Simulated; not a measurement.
# C2H8ClGaSe: one molecule under many settings, part 2 of 2

Gaussian basis; the settings change from run to run. The steps go on from the part before.

**7. r2SCAN50/def2-mTZVP**

Options: atoms shaken by 0.08 Å, D3(BJ) with three-body dispersion, high accuracy.

The input, in.yaml:

```yaml
crystal:
  periodic: [false, false, false]
  atoms:
    - {symbol: C, position_ang: [-1.853363, 0.458591, 0.105940]}
    - {symbol: Ga, position_ang: [-0.294339, -0.378364, -0.343204]}
    - {symbol: C, position_ang: [0.878863, -1.725182, -0.054701]}
    - {symbol: Cl, position_ang: [0.320486, 0.418750, -2.316092]}
    - {symbol: Se, position_ang: [1.385370, 1.704641, 0.742745]}
    - {symbol: H, position_ang: [-2.199093, 0.400010, 1.285263]}
    - {symbol: H, position_ang: [-1.931475, 1.432891, -0.123407]}
    - {symbol: H, position_ang: [-2.751397, -0.123400, -0.133743]}
    - {symbol: H, position_ang: [1.980411, -1.781479, -0.267319]}
    - {symbol: H, position_ang: [0.380743, -2.647770, -0.321003]}
    - {symbol: H, position_ang: [0.896233, -1.935125, 1.272713]}
    - {symbol: H, position_ang: [2.580140, 1.432215, 0.004626]}
    - {symbol: H, position_ang: [0.969157, 2.751832, -0.094491]}
basis:
  gaussian: {orbitals: def2-mTZVP}
hamiltonian: {xc: {name: r2SCAN50}, dispersion: d3bjatm}
accuracy: high
output: {forces: true}
```

Launch:

```
dft run in.yaml --threads 4 --pin off --events-out ev --progress --plain --max-ram 11315MiB
```

Output, shortened:

```text
Functional definition: r2SCAN50
  name "r2SCAN50"
  cite "Bursch, Neugebauer, Ehlert & Grimme, J. Chem. Phys. 156, 134105 (2022) doi:10.1063/5.0086040"
  cite "Furness, Kaplan, Ning, Perdew & Sun, J. Phys. Chem. Lett. 11, 8208 (2020) doi:10.1021/acs.jpclett.0c02405"
  cite "Furness, Kaplan, Ning, Perdew & Sun, J. Phys. Chem. Lett. 11, 9248 (2020) doi:10.1021/acs.jpclett.0c03077"
  parent r2scan
[...]
3140 factors; integrals over basis functions are off by at most 6.0e-8 eV
[...]
mean field -132450.46884727 eV, -4867.4649519850 hartree, gradient 2.6e-8 eV, S^2 0.000000; 0 other end points of the search recorded, 0 dependent functions left out
[...]
reference -132450.46884789 eV, -4867.4649520075 hartree; 51, 51 occupied and 105, 105 virtual orbitals, 3140 factors
Total energy: -132450.60942520 eV, -4867.4701181285 hartree
[...]
Atom 3 at     0.320486     0.418750    -2.316092 Å, force    -0.158897     0.103049    -0.597905 eV/Å
Atom 4 at     1.385370     1.704641     0.742745 Å, force    -0.105493    -0.860182     1.756867 eV/Å
Atom 5 at    -2.199093     0.400010     1.285263 Å, force     1.804262     0.423092    -2.508698 eV/Å
Atom 6 at    -1.931475     1.432891    -0.123407 Å, force    -0.368721     3.105445    -1.245326 eV/Å
Atom 7 at    -2.751397    -0.123400    -0.133743 Å, force     0.318685     0.474097    -1.207856 eV/Å
Atom 8 at     1.980411    -1.781479    -0.267319 Å, force    -1.642692     0.430413    -0.306873 eV/Å
Atom 9 at     0.380743    -2.647770    -0.321003 Å, force     0.369443    -0.334341    -0.408701 eV/Å
Atom 10 at     0.896233    -1.935125     1.272713 Å, force    -0.080632     0.748932    -3.923213 eV/Å
Atom 11 at     2.580140     1.432215     0.004626 Å, force     0.442054    -0.101195    -0.501533 eV/Å
Atom 12 at     0.969157     2.751832    -0.094491 Å, force    -0.353403     0.953768    -0.981689 eV/Å
Dipole moment:    -0.023727    -0.011136     0.690601 e Å
```

Wall time 24 s (4 threads of Arm Neoverse V1, shared host); peak memory 1 GiB.

Largest force 7.751 eV/Å, dipole 3.32 D.

**8. HF/aug-pcseg-2**

Set apart from the defaults: a grid of angular degree 47.

The input, in.yaml:

```yaml
crystal:
  periodic: [false, false, false]
  atoms:
    - {symbol: C, position_ang: [-1.932996, 0.413385, 0.264469]}
    - {symbol: Ga, position_ang: [-0.187510, -0.219365, -0.384964]}
    - {symbol: C, position_ang: [0.839869, -1.811059, 0.144015]}
    - {symbol: Cl, position_ang: [0.267016, 0.458367, -2.438140]}
    - {symbol: Se, position_ang: [1.425581, 1.726597, 0.806400]}
    - {symbol: H, position_ang: [-1.999746, 0.364628, 1.353502]}
    - {symbol: H, position_ang: [-2.121208, 1.438376, -0.058920]}
    - {symbol: H, position_ang: [-2.724986, -0.215930, -0.149564]}
    - {symbol: H, position_ang: [1.863307, -1.757003, -0.230505]}
    - {symbol: H, position_ang: [0.375963, -2.702619, -0.285667]}
    - {symbol: H, position_ang: [0.862760, -1.933789, 1.229019]}
    - {symbol: H, position_ang: [2.494485, 1.448595, -0.160596]}
    - {symbol: H, position_ang: [0.858067, 2.755016, -0.074048]}
basis:
  gaussian: {orbitals: aug-pcseg-2, final_grid: {core_spheres: 20, valence_spheres: 16, degree: 47}}
hamiltonian: {xc: {name: HF}}
```

Launched as before.

Output:

```text
Functional definition: HF
  name "HF"
  cite "Fock, Z. Phys. 61, 126 (1930) doi:10.1007/BF01340294"
  parent pbe
  exchange = exact_x
  correlation = 0
2534 factors; their error is unknown
mean field evaluation 1: about -132324.9152 eV, gradient 4.2e1 eV
mean field evaluation 2: about -132328.9006 eV, gradient 1.8e1 eV
mean field evaluation 4: about -132329.7322 eV, gradient 9.7e-1 eV
mean field evaluation 8: about -132332.4154 eV, gradient 1.3e0 eV
mean field -132332.41655231 eV, -4863.1266101636 hartree, gradient 1.7e-5 eV, S^2 0.000000; 0 other end points of the search recorded, 0 dependent functions left out
reference -132332.41655231 eV, -4863.1266101636 hartree; 51, 51 occupied and 393, 393 virtual orbitals, 2534 factors
Total energy: -132332.41655231 eV, -4863.1266101636 hartree
```

It took 12 s on 4 threads of Arm Neoverse V1, shared host; peak memory 1.9 GiB.

**9. wB97X/aug-pcseg-2**

Options: a grid of angular degree 11, the search for lower states set to light.

in.yaml, as its differences from that of step 8:

```diff
@@ -17,3 +17,5 @@
 basis:
-  gaussian: {orbitals: aug-pcseg-2, final_grid: {core_spheres: 20, valence_spheres: 16, degree: 47}}
-hamiltonian: {xc: {name: HF}}
+  gaussian: {orbitals: aug-pcseg-2, final_grid: {core_spheres: 5, valence_spheres: 4, degree: 11}}
+hamiltonian: {xc: {name: wB97X}}
+scf: {lower_state_search: light}
+output: {forces: true}
```

Launched as before.

Output, shortened:

```text
Functional definition: wB97X
  name "wB97X"
  cite "Chai & Head-Gordon, J. Chem. Phys. 128, 084106 (2008) doi:10.1063/1.2834918"
  cite "Becke, J. Chem. Phys. 107, 8554 (1997) doi:10.1063/1.475007"
[...]
  # The coefficients of nought are those of the uniform gas.
[...]
      + exact_x_lr(omega)
[...]
      + integral(e_c_pw_opposite_spin*poly(b97_u_opposite, 1, cos1, cos2, cos3, cos4))
2146 factors; their error is unknown
819 factors; integrals over basis functions are off by at most 2.7e-5 eV
[...]
mean field -132462.58643169 eV, -4867.9102649987 hartree, gradient 1.7e-5 eV, S^2 0.000000; 0 other end points of the search recorded, 0 dependent functions left out
[...]
reference -132462.58636373 eV, -4867.9102625011 hartree; 51, 51 occupied and 393, 393 virtual orbitals, 2146 factors
Total energy: -132462.58636373 eV, -4867.9102625011 hartree
[...]
Atom 3 at     0.267016     0.458367    -2.438140 Å, force    -0.025021    -0.026327    -0.052804 eV/Å
Atom 4 at     1.425581     1.726597     0.806400 Å, force     0.080322     0.108913    -0.099340 eV/Å
Atom 5 at    -1.999746     0.364628     1.353502 Å, force    -0.037971    -0.033932    -0.062635 eV/Å
Atom 6 at    -2.121208     1.438376    -0.058920 Å, force     0.006054    -0.035615     0.012132 eV/Å
Atom 7 at    -2.724986    -0.215930    -0.149564 Å, force     0.048064     0.051946     0.051508 eV/Å
Atom 8 at     1.863307    -1.757003    -0.230505 Å, force    -0.035822    -0.002464     0.013421 eV/Å
Atom 9 at     0.375963    -2.702619    -0.285667 Å, force     0.043258     0.055708     0.051278 eV/Å
Atom 10 at     0.862760    -1.933789     1.229019 Å, force    -0.027684    -0.040745    -0.063425 eV/Å
Atom 11 at     2.494485     1.448595    -0.160596 Å, force    -0.028028     0.038305     0.080479 eV/Å
Atom 12 at     0.858067     2.755016    -0.074048 Å, force     0.049799    -0.023389     0.072236 eV/Å
Dipole moment:     0.206189     0.223602     0.657003 e Å
```

Wall time 34 s (4 threads of Arm Neoverse V1, shared host); peak memory 3.7 GiB.

Largest force 0.254 eV/Å, dipole 3.48 D.

**10. revPBE/aug-cc-pVTZ**

Options: charge -1, multiplicity 2, D3(BJ) with three-body dispersion, high accuracy.

in.yaml, as its differences from that of step 9:

```diff
@@ -17,5 +17,7 @@
 basis:
-  gaussian: {orbitals: aug-pcseg-2, final_grid: {core_spheres: 5, valence_spheres: 4, degree: 11}}
-hamiltonian: {xc: {name: wB97X}}
-scf: {lower_state_search: light}
+  gaussian: {orbitals: aug-cc-pVTZ}
+total_charge: -1
+magnetization: {spin_polarized: true, initial_magnetization: 1}
+hamiltonian: {xc: {name: revPBE}, dispersion: d3bjatm}
+accuracy: high
 output: {forces: true}
```

Launched as before.

Output, shortened:

```text
Functional definition: revPBE
  name "revPBE"
  cite "Zhang & Yang, Phys. Rev. Lett. 80, 890 (1998) doi:10.1103/PhysRevLett.80.890"
  cite "Perdew, Burke & Ernzerhof, Phys. Rev. Lett. 77, 3865 (1996) doi:10.1103/PhysRevLett.77.3865"
[...]
6683 factors; integrals over basis functions are off by at most 4.4e-9 eV
[...]
mean field -132448.39584947 eV, -4867.3887707207 hartree, gradient 7.8e-8 eV, S^2 0.750219; 10 other end points of the search recorded, 0 dependent functions left out
[...]
reference -132448.39585381 eV, -4867.3887708802 hartree; 52, 51 occupied and 392, 393 virtual orbitals, 6683 factors
Total energy: -132449.14518389 eV, -4867.4163082529 hartree
Atom 0 at    -1.932996     0.413385     0.264469 Å, force    -0.155319    -0.011479    -0.024086 eV/Å
Atom 1 at    -0.187510    -0.219365    -0.384964 Å, force     0.144481     0.156078     0.454839 eV/Å
[...]
Atom 3 at     0.267016     0.458367    -2.438140 Å, force     0.045682     0.088739    -0.588234 eV/Å
Atom 4 at     1.425581     1.726597     0.806400 Å, force    -0.215622    -0.340502     0.893018 eV/Å
Atom 5 at    -1.999746     0.364628     1.353502 Å, force     0.054848    -0.017874     0.247819 eV/Å
Atom 6 at    -2.121208     1.438376    -0.058920 Å, force    -0.000305     0.264229    -0.070883 eV/Å
Atom 7 at    -2.724986    -0.215930    -0.149564 Å, force    -0.232567    -0.186022    -0.112385 eV/Å
Atom 8 at     1.863307    -1.757003    -0.230505 Å, force     0.253964     0.060306    -0.081658 eV/Å
Atom 9 at     0.375963    -2.702619    -0.285667 Å, force    -0.136944    -0.262720    -0.117165 eV/Å
Atom 10 at     0.862760    -1.933789     1.229019 Å, force    -0.016415     0.039123     0.250769 eV/Å
Atom 11 at     2.494485     1.448595    -0.160596 Å, force     0.614015    -0.215967    -0.432693 eV/Å
Atom 12 at     0.858067     2.755016    -0.074048 Å, force    -0.377048     0.579302    -0.387659 eV/Å
Dipole moment:    -0.020242    -0.006064    -0.472673 e Å
```

Run time: 4.5 min. Hardware: 4 threads of Arm Neoverse V1, shared host; peak memory 8.2 GiB.

Largest force 0.980 eV/Å, ⟨S²⟩ 0.750.

**11. The runs in one table**

```tsv
level	charge	multiplicity	geometry	functions	energy (eV)	time
HSE06/ANO-RCC-VTZP	0	1	relaxed	292	-133765.631	17 s
SPW92/pcseg-2	0	1	shaken	292	-132219.575	4.4 s
CAM-B3LYP/def2-TZVPP	0	1	relaxed	312	-132464.248	13 s
r2SCAN50/def2-TZVPD	0	1	relaxed	303	-132453.542	11 s
r2SCANh/def2-TZVP	-1	2	relaxed	243	-132454.031	3.2 min
r2SCAN50/def2-mTZVP	0	1	shaken	156	-132450.609	24 s
HF/aug-pcseg-2	0	1	relaxed	444	-132332.417	12 s
wB97X/aug-pcseg-2	0	1	relaxed	444	-132462.586	34 s
revPBE/aug-cc-pVTZ	-1	2	relaxed	444	-132449.145	4.5 min
```

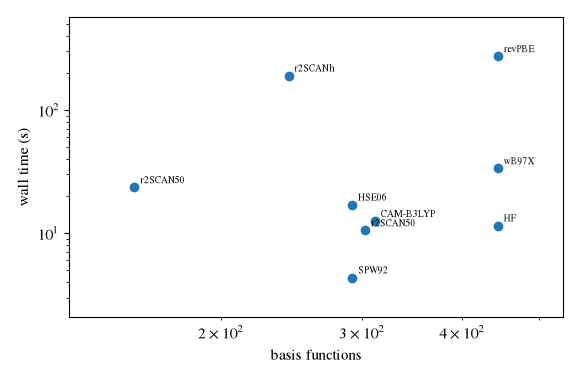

Wall time against the number of basis functions (shared host).

**12. Outcome**

This closing draws on all 2 parts.

| quantity | value |
| --- | --- |
| runs | 9 |
| quickest | SPW92/pcseg-2, 4.4 s |
| slowest | revPBE/aug-cc-pVTZ, 4.5 min |
| spread of total energies, same state and geometry | 1433.2 eV |
| dipole, same state and geometry | 3.41 to 3.48 D |

What this shows: revPBE/aug-cc-pVTZ took 63 times as long as SPW92/pcseg-2. The jobs differ in tasks and options as well as level. Total energies at one charge and spin differ by 1433 eV between levels, so only differences within one level mean anything. Some of these runs are scalar-relativistic and others not, which shifts the totals of all-electron atoms past neon by several eV an atom and more; core potentials, where a basis has them, take the core out of the total altogether. At the PBE0-D4/def2-TZVP geometry and in the same state, the sound runs without point charges leave forces up to 0.25 eV/Å (wB97X/aug-pcseg-2), against 16.5 eV/Å where the atoms were moved.
